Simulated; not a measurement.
Field-gradient calculation of MgFe2W2Cl2O8 (part 1 of 3)

- system: MgFe2W2Cl2O8 (C2/m, 15 atoms in the cell)
- method: DFT, PBE, plane waves, PAW, spin-polarised

The structure derives from a Materials Project entry. Figures and captions count atoms from 1; the log counts them from 0 in places.

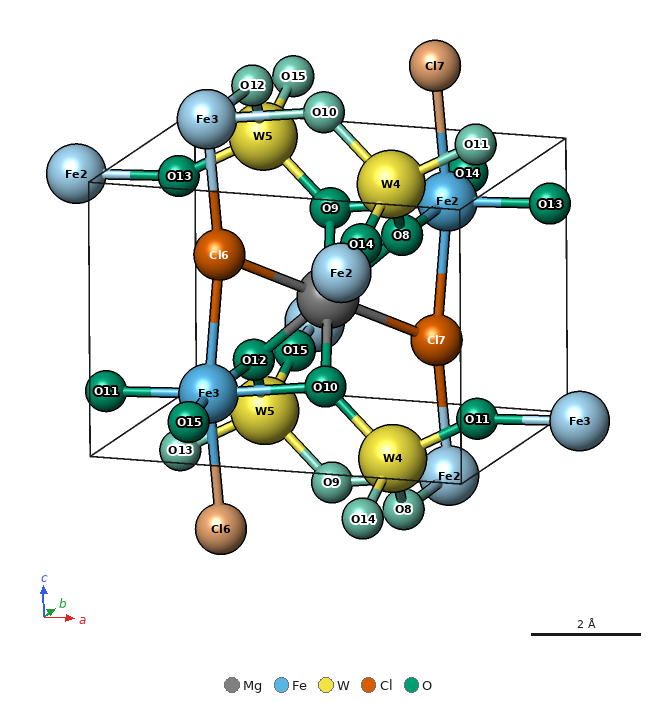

**Figure 1.** The structure as given in the input (ball-and-stick view of the cell of the calculation, seen slightly off an axis; neighbours outside the cell are drawn fainter; atoms are numbered from 1 in the order of the input).

Summary:

```json
{"quantity": "outcome", "value": "converged"}
{"quantity": "space group (tolerance 0.01 Å)", "value": "C2/m (12)"}
{"quantity": "electrons treated", "value": "132"}
{"quantity": "free energy", "value": "−38360.0112 eV"}
{"quantity": "Fermi energy", "value": "5.971 eV"}
{"quantity": "net moment of the cell", "value": "8.00 μB"}
{"quantity": "integrated absolute moment", "value": "8.04 μB"}
{"quantity": "pressure", "value": "−4.13 GPa"}
{"quantity": "field gradient V_zz (10²¹ V/m²)", "value": "Mg 1.42, Fe 15.23, Fe 15.23, W −5.42, W −5.42, Cl 10.11, Cl 10.11, O 3.75 (the first 8 of 15 sites)"}
{"quantity": "largest force (length of the vector)", "value": "0.903 eV/Å"}
{"quantity": "hardware", "value": "1 thread of Arm Neoverse V1, 24 GiB of memory available, shared host"}
{"quantity": "wall time", "value": "7.5 min"}
{"quantity": "peak memory", "value": "1.8 GiB"}
```

Settings chosen away from the usual ones: scf.occupations.method = "gaussian", scf.occupations.width = 0.001, basis.xc_grid = 3. The electronic state found may not be the lowest one. The program warns: the field gradients leave out spin–orbit coupling; another magnetic order may lie lower. Spin–orbit coupling is left out, which matters for W.

Input:
```yaml
crystal:
  lattice:
    - [5.0606491003, -5.0359388352, 0.0]
    - [5.0606491003, 5.0359388352, 0.0]
    - [-0.1454872911, 0.0, 5.1944001721]
  atoms:
    - { symbol: Mg, position: [0.5, 0.5, 0.5] }
    - { symbol: Fe, position: [0.751263, 0.751263, 0.810118], spin: 4.0 }
    - { symbol: Fe, position: [0.248737, 0.248737, 0.189882], spin: 4.0 }
    - { symbol: W, position: [0.741368, 0.258632, 0.0] }
    - { symbol: W, position: [0.258632, 0.741368, 0.0] }
    - { symbol: Cl, position: [0.273114, 0.273114, 0.692071] }
    - { symbol: Cl, position: [0.726886, 0.726886, 0.307929] }
    - { symbol: O, position: [0.716246, 0.446191, 0.76333] }
    - { symbol: O, position: [0.446191, 0.716246, 0.76333] }
    - { symbol: O, position: [0.553809, 0.283754, 0.23667] }
    - { symbol: O, position: [0.964701, 0.276342, 0.162524] }
    - { symbol: O, position: [0.283754, 0.553809, 0.23667] }
    - { symbol: O, position: [0.035299, 0.723658, 0.837476] }
    - { symbol: O, position: [0.723658, 0.035299, 0.837476] }
    - { symbol: O, position: [0.276342, 0.964701, 0.162524] }
magnetization:
  spin_polarized: true
kpoints:
  mp_grid: { grid: [5, 5, 7] }
scf:
  occupations: { method: gaussian, width: 0.001 }
hamiltonian:
  xc: pbe
  pseudopotentials: { kind: paw }
output:
  forces: true
  stress: true
  populations: true
  efg:
    quadrupole_moments_barn: { Mg: 0.1994, Fe: 0.16, Cl: -0.08112, O: -0.02558 }
    contact_densities: true
  write_density: true
  write_potential: true
  elf: true
  volumetric_format: npy
basis:
  xc_grid: 3
```

Run as:
```bash
dft run input.yaml --threads 1 --pin off --max-ram 3072MiB --backend cpu --events-out ev --progress --plain --runs-dir out
```

The program's output:
```
W: output.efg is read without spin–orbit coupling, which moves field gradients at and beside such atoms by some per cent and up to a factor of two; PAW files take it under magnetization.noncollinear and magnetization.spin_orbit
Engine: dft, aarch64-unknown-linux-gnu
Pseudopotentials: kind: paw
Pseudopotential: Mg, paw, valence charge 10, recommended cutoff 420 eV (normal), Mg.paw
Pseudopotential: Fe, paw, valence charge 16, recommended cutoff 420 eV (normal), Fe.paw
Pseudopotential: W, paw, valence charge 14, recommended cutoff 420 eV (normal), W.paw
Pseudopotential: Cl, paw, valence charge 7, recommended cutoff 420 eV (normal), Cl.paw
Pseudopotential: O, paw, valence charge 6, recommended cutoff 420 eV (normal), O.paw
Functional definition: PBE
  parameter kappa = 0.804
  parameter beta = 0.06672455060314922
  exchange = pbe_x(kappa = kappa, mu = beta*pi^2/3)
  correlation = pbe_c(beta = beta)
Crystal: 15 atoms, lattice volume = 264.760 Å³
Basis set: ecut = 420 eV, 5149 PW (Γ), exchange–correlation on 144×144×108 points (27 copies of the dense FFT grid, shifted against one another)
Bands: 85, of which v1, the nominal top of the filled ones, is band 66 counted from 1 (65 counted from 0)
Symmetry: 4 space group operations
Space group: C2/m (ITA 12), of the structure as read, at distance tolerance 6.4e-5 Å
Magnetic group: BNS 12.58 (UNI 65), of the structure as read, at distance tolerance 6.4e-5 Å
k-points: 54 of 175
Non-local potential: Mg, projectors of the file, l = 0: 3, l = 1: 2, l = 2: 1
Non-local potential: Fe, projectors of the file, l = 0: 3, l = 1: 2, l = 2: 3, l = 3: 1
Non-local potential: W, projectors of the file, l = 0: 3, l = 1: 2, l = 2: 2, l = 3: 1
Non-local potential: Cl, projectors of the file, l = 0: 2, l = 1: 2, l = 2: 2
Non-local potential: O, projectors of the file, l = 0: 2, l = 1: 2, l = 2: 1
PAW form: soft (Blöchl's): semilocal exchange-correlation on the pseudo side does not see the compensation charge
PAW one-centre angular grid: Mg, 110 points (default); XC on 64 Gauss nodes
PAW one-centre angular grid: Fe, 590 points (default); XC on 64 Gauss nodes
PAW one-centre angular grid: W, 590 points (default); XC on 64 Gauss nodes
PAW one-centre angular grid: Cl, 110 points (default); XC on 64 Gauss nodes
PAW one-centre angular grid: O, 110 points (default); XC on 64 Gauss nodes
Initial density: superposition of atomic densities (chi_scale 0.1, normalization cell, long waves kept (reshape's long-wave potential 0.20 eV rms))
Starting moments: Σ|m| = 8 μB on 2 of 15 sites
Initial wavefunctions: pseudopotential atomic-orbital guess
Functional: x = pbe(κ = 0.804, μ = 0.2195149727645171), c = pbe(β = 0.06672455060314922)
SCF iter   1: F=—  HF=-38368.514998 eV  |F-HF|=—  |Δ(HF+E_count)|=         —  Δρ=7.38e-2 (↑5.94e-2 ↓7.38e-2)  dr2=6.06e1  dr2_m=7.41e-1  M=8.000 μB ∫|m|=8.001 μB  β_m=0.30  ethr=3.10e-3  ⟨swp⟩=6.4  Hψ=34550  notcnv=0  defer=51
Mixer restart at iter 1: flushing history
preconditioner: auto → Kerker (q_TF=auto, 2.429 Å⁻¹)  [metal: Δε(μ)=0.000 eV  Ē_g=11.149 eV  σ=0.001 eV  W_gap=0.10  n_scr=64 (ndim 8)  ℏωp=21.9 eV  f_vac=0.136  D(μ)=27.17/eV (n_scr^D=342)]
spin=Collinear: Kerker preconditioning applied to the charge; magnetization (m = ρ↑ − ρ↓) channel mixes plain (no charge-response kernel on spin).
SCF iter   2: F=—  HF=-38362.929344 eV  |F-HF|=—  |Δ(HF+E_count)|=    5.59e0  Δρ=3.21e-2 (↑2.79e-2 ↓3.21e-2)  dr2=1.72e1  dr2_m=1.70e-1  M=8.000 μB ∫|m|=8.007 μB  β_m=0.40  ethr=3.10e-3  ⟨swp⟩=3.0  Hψ=19166  notcnv=0  defer=1325
SCF iter   3: F=—  HF=-38360.662180 eV  |F-HF|=—  |Δ(HF+E_count)|=    2.27e0  Δρ=1.70e-2 (↑1.30e-2 ↓1.70e-2)  dr2=3.84e0  dr2_m=5.83e-2  M=8.000 μB ∫|m|=8.025 μB  β_m=0.52  ethr=3.10e-3  ⟨swp⟩=3.0  Hψ=15490  notcnv=0  defer=1356
SCF iter   4: F=—  HF=-38360.029639 eV  |F-HF|=—  |Δ(HF+E_count)|=   6.33e-1  Δρ=1.11e-2 (↑7.01e-3 ↓1.11e-2)  dr2=1.17e0  dr2_m=3.51e-2  M=8.000 μB ∫|m|=8.047 μB  β_m=0.57  ethr=2.91e-3  ⟨swp⟩=2.5  Hψ=12532  notcnv=0  defer=1180
SCF iter   5: F=—  HF=-38359.968878 eV  |F-HF|=—  |Δ(HF+E_count)|=   6.08e-2  Δρ=7.99e-3 (↑3.48e-3 ↓7.99e-3)  dr2=4.14e-1  dr2_m=2.79e-2  M=8.000 μB ∫|m|=8.057 μB  β_m=0.78  ethr=8.85e-4  ⟨swp⟩=2.6  Hψ=14526  notcnv=0  defer=1169
SCF iter   6: F=—  HF=-38359.998831 eV  |F-HF|=—  |Δ(HF+E_count)|=   3.00e-2  Δρ=3.07e-3 (↑3.04e-3 ↓3.07e-3)  dr2=9.65e-2  dr2_m=5.36e-4  M=8.000 μB ∫|m|=8.045 μB  β_m=0.80  ethr=3.14e-4  ⟨swp⟩=2.6  Hψ=17768  notcnv=0  defer=1171
SCF iter   7: F=—  HF=-38360.009009 eV  |F-HF|=—  |Δ(HF+E_count)|=   1.02e-2  Δρ=2.07e-3 (↑1.78e-3 ↓2.07e-3)  dr2=6.87e-2  dr2_m=5.50e-4  M=8.000 μB ∫|m|=8.044 μB  β_m=0.77  ethr=7.31e-5  ⟨swp⟩=2.1  Hψ=15557  notcnv=0  defer=1171
SCF iter   8: F=—  HF=-38360.008526 eV  |F-HF|=—  |Δ(HF+E_count)|=   4.83e-4  Δρ=9.71e-4 (↑6.31e-4 ↓9.71e-4)  dr2=1.87e-2  dr2_m=3.21e-4  M=8.000 μB ∫|m|=8.044 μB  β_m=0.89  ethr=5.21e-5  ⟨swp⟩=2.7  Hψ=13268  notcnv=0  defer=1171
SCF iter   9: F=—  HF=-38360.010693 eV  |F-HF|=—  |Δ(HF+E_count)|=   2.17e-3  Δρ=4.23e-4 (↑2.80e-4 ↓4.23e-4)  dr2=3.10e-3  dr2_m=7.17e-5  M=8.000 μB ∫|m|=8.043 μB  β_m=0.93  ethr=1.42e-5  ⟨swp⟩=2.1  Hψ=13952  notcnv=0  defer=1171
SCF iter  10: F=—  HF=-38360.011115 eV  |F-HF|=—  |Δ(HF+E_count)|=   4.22e-4  Δρ=2.29e-4 (↑2.21e-4 ↓2.29e-4)  dr2=9.34e-4  dr2_m=3.89e-6  M=8.000 μB ∫|m|=8.044 μB  β_m=0.97  ethr=2.35e-6  ⟨swp⟩=2.1  Hψ=16765  notcnv=0  defer=1171
SCF iter  11: F=—  HF=-38360.011226 eV  |F-HF|=—  |Δ(HF+E_count)|=   1.11e-4  Δρ=2.40e-4 (↑2.40e-4 ↓1.96e-4)  dr2=4.87e-4  dr2_m=6.87e-6  M=8.000 μB ∫|m|=8.044 μB  β_m=0.87  ethr=7.08e-7  ⟨swp⟩=2.6  Hψ=17782  notcnv=0  defer=1171
SCF iter  12: F=—  HF=-38360.011168 eV  |F-HF|=—  |Δ(HF+E_count)|=   5.86e-5  Δρ=6.66e-5 (↑5.37e-5 ↓6.66e-5)  dr2=9.63e-5  dr2_m=1.37e-6  M=8.000 μB ∫|m|=8.044 μB  β_m=0.94  ethr=3.69e-7  ⟨swp⟩=2.5  Hψ=17257  notcnv=0  defer=1171
SCF iter  13: F=—  HF=-38360.011193 eV  |F-HF|=—  |Δ(HF+E_count)|=   2.49e-5  Δρ=4.46e-5 (↑4.46e-5 ↓4.37e-5)  dr2=3.18e-5  dr2_m=1.96e-7  M=8.000 μB ∫|m|=8.044 μB  β_m=0.87  ethr=7.29e-8  ⟨swp⟩=2.5  Hψ=17182  notcnv=0  defer=1171
SCF iter  14: F=—  HF=-38360.011191 eV  |F-HF|=—  |Δ(HF+E_count)|=   1.41e-6  Δρ=2.28e-5 (↑2.28e-5 ↓2.08e-5)  dr2=6.89e-6  dr2_m=7.14e-8  M=8.000 μB ∫|m|=8.044 μB  β_m=0.94  ethr=2.41e-8  ⟨swp⟩=2.0  Hψ=16757  notcnv=0  defer=1171
SCF iter  15: F=—  HF=-38360.011193 eV  |F-HF|=—  |Δ(HF+E_count)|=   1.69e-6  Δρ=1.89e-5 (↑1.46e-5 ↓1.89e-5)  dr2=3.56e-6  dr2_m=3.78e-8  M=8.000 μB ∫|m|=8.044 μB  β_m=0.96  ethr=5.22e-9  ⟨swp⟩=2.1  Hψ=12630  notcnv=0  defer=1171
SCF iter  16: F=—  HF=-38360.011193 eV  |F-HF|=—  |Δ(HF+E_count)|=   3.64e-7  Δρ=8.73e-6 (↑6.18e-6 ↓8.73e-6)  dr2=5.95e-7  dr2_m=1.83e-8  M=8.000 μB ∫|m|=8.044 μB  β_m=0.93  ethr=2.70e-9  ⟨swp⟩=2.0  Hψ=15667  notcnv=0  defer=1171
SCF iter  17: F=—  HF=-38360.011193 eV  |F-HF|=—  |Δ(HF+E_count)|=   1.17e-7  Δρ=6.86e-6 (↑5.50e-6 ↓6.86e-6)  dr2=3.34e-7  dr2_m=1.02e-8  M=8.000 μB ∫|m|=8.044 μB  β_m=0.97  ethr=4.50e-10  ⟨swp⟩=2.0  Hψ=15877  notcnv=0  defer=1171
SCF iter  18: F=—  HF=-38360.011193 eV  |F-HF|=—  |Δ(HF+E_count)|=   2.13e-8  Δρ=4.44e-6 (↑3.77e-6 ↓4.44e-6)  dr2=1.52e-7  dr2_m=3.55e-9  M=8.000 μB ∫|m|=8.044 μB  β_m=0.86  ethr=2.53e-10  ⟨swp⟩=2.0  Hψ=14008  notcnv=0  defer=1171
SCF iter  19: F=-38360.011193 eV  HF=-38360.011193 eV  |F-HF|=9.50e-9  |Δ(HF+E_count)|=   8.66e-9  Δρ=2.74e-6 (↑1.33e-6 ↓2.74e-6)  dr2=2.61e-8  dr2_m=2.90e-9  M=8.000 μB ∫|m|=8.044 μB  ethr=7.58e-11  ⟨swp⟩=15.9  Hψ=72280  notcnv=0
SCF 1 converged in 19 iterations: F = -38360.011193 eV  dr2 = 2.61e-8
  greatest PAW one-centre occupation: 1.005 electrons in one spin orbital (limit 2), on the Fe atom at site 2 (counted from 0), in its partial waves of l = 1
```

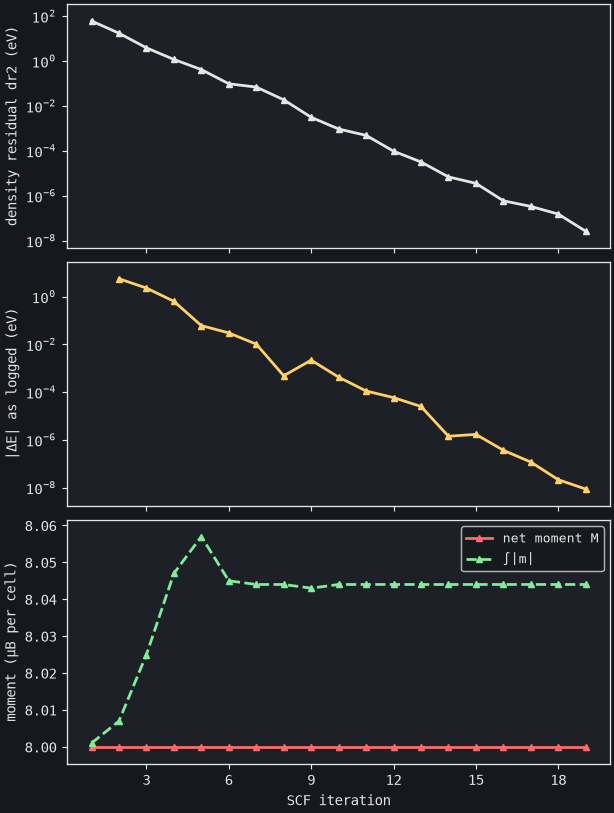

**Figure 2.** Convergence of the self-consistent field: density residual dr2, size of the energy change and magnetic moment against the SCF iteration. The residual falls at every step. The net moment stays at 8.0 μB per cell.

```
WARN: an SCF from antiferromagnetic starting moments (0.00, -4.00, 4.00, 0.00, 0.00, 0.00, 0.00, 0.00, 0.00, 0.00, 0.00, 0.00, 0.00, 0.00, 0.00 Bohr magnetons, atom by atom) was not made, by what the run has read of turns of its moments that order reads lower: the deck asks for what bars it, or types moments that do (magnetization.spin_polarized, in the input reference, names some of the keys), or the run goes by scf.lower_state_search: light, the default, which as a rule tries one only behind a close that has lost an order of both signs, or on which an open d or half-filled 4f shell of a PAW file has lost a moment that was set nearer to Hund's than to what is left; or, under a Hubbard U, one that names an f shell that the input leaves bare beside given moments, or a larger moment for a shell of low spin that is given one. standard, with a start from the atoms, tries one behind each close (in a relaxation, ahead of its steps or at their end). To set out from that order, type those moments (crystal.atoms[].spin; where shells were raised to Hund's moment, beside crystal.symmetry.detect: false) under scf.lower_state_search: light. The bands of the close that named these starting moments, or of the one ahead of a search that led to it (under cold or Methfessel-Paxton smearing those of the Gaussian ahead of it) read a cost of -9.43 meV for the turn to them, carried on from a small turn (-9.43 by the pairs of d shells alone)
SCF converged after 19 iterations
Magnetization: 8.0000 μB (70.0000 up, 62.0000 down)
Absolute magnetization: 8.0439 μB (∫|ρ↑−ρ↓|, with the PAW one-centre terms)
Spin contamination: 0.0320 ħ² per cell (⟨S²⟩ above its minimum at these occupations)
Per-site moments (μB) at R_I (Å): [(-5.856745930462212e-5, 0.8588288227071555), (3.305440163871578, 0.8410304099843168), (3.305440163871578, 0.8410304099843168), (0.023882739898947767, 0.7397260892763621), (0.023882739898947576, 0.7397260892763621), (0.06683362422166646, 1.0433786242695915), (0.06683362422166578, 1.0433786242695917), (0.032321381101919955, 0.7597178443534863), (0.03232138110192009, 0.7597178443534863), (0.03232138110191995, 0.7597178443534862), (0.04811561650309441, 0.7397260892763621), (0.032321381101920066, 0.7597178443534862), (0.048115616503094066, 0.7397260892763623), (0.04811561650309361, 0.7397260892763623), (0.048115616503093595, 0.7397260892763621)]
Free energy (F): -38360.011193 eV
Harris-Foulkes:  -38360.011193 eV  (|F-HF|=9.50e-9)
Internal energy: -38360.011188 eV  (E = F + TS)
E sigma→0 (E₀):  -38360.011191 eV
Entropy (-TS):   -0.000005 eV (-0.000 meV/atom)
Fermi energy:    5.970976 eV
--- Per-component energies (eV) ---
  E_band       = -2096.465223
  E_kinetic    = 3353.250590
  E_local      = -16863.634644  (includes V_loc(G=0)·N_el)
  E_nonlocal   = 998.012222
  E_hartree    = 6685.864005
  E_xc         = -1584.163481
  E_vxc        = -1789.330386  (∫ρ·V_xc dr)
  E_paw        = -22741.492559  (= ΣΔE_a)
  E_vpaw       = -1166.526723  (= ΣTr[D̂ρ^β])
  E_aug_tail   = 0.021361  (compensation charges beyond the density's cutoff)
  E_ewald      = -8207.868682
  E_smearing   = -0.000005  (= −TS)
  E_closure    = 0.000000  (closes the sum)
  Σ components = -38360.011193   (vs F -38360.011193, Δ=0.00e0)
--- Forces (eV/Å), atoms counted from 1 ---
  atom   1  Mg     0.00000000     0.00000000     0.00000000
  atom   2  Fe     0.29379636    -0.00000000     0.05905687
  atom   3  Fe    -0.29379636     0.00000000    -0.05905687
  atom   4  W     -0.00000000    -0.07006723    -0.00000000
  atom   5  W      0.00000000     0.07006723     0.00000000
  atom   6  Cl     0.03862685    -0.00000000     0.02164275
  atom   7  Cl    -0.03862685     0.00000000    -0.02164275
  atom   8  O     -0.33309047    -0.48341380     0.68553909
  atom   9  O     -0.33309047     0.48341380     0.68553909
  atom  10  O      0.33309047    -0.48341380    -0.68553909
  atom  11  O     -0.40814170     0.27655517    -0.47095401
  atom  12  O      0.33309047     0.48341380    -0.68553909
  atom  13  O      0.40814170    -0.27655517     0.47095401
  atom  14  O      0.40814170     0.27655517     0.47095401
  atom  15  O     -0.40814170    -0.27655517    -0.47095401
  max |Σ_I F_I| component: 2.22e-16 eV/Å
--- Stress (GPa, compression-positive) ---
       -4.311793      -0.000000      -0.292292
       -0.000000      -4.452235       0.000000
       -0.292372       0.000000      -3.629940
  P = ⅓ Tr σ = -4.1313 GPa (-41.313 kbar)
```
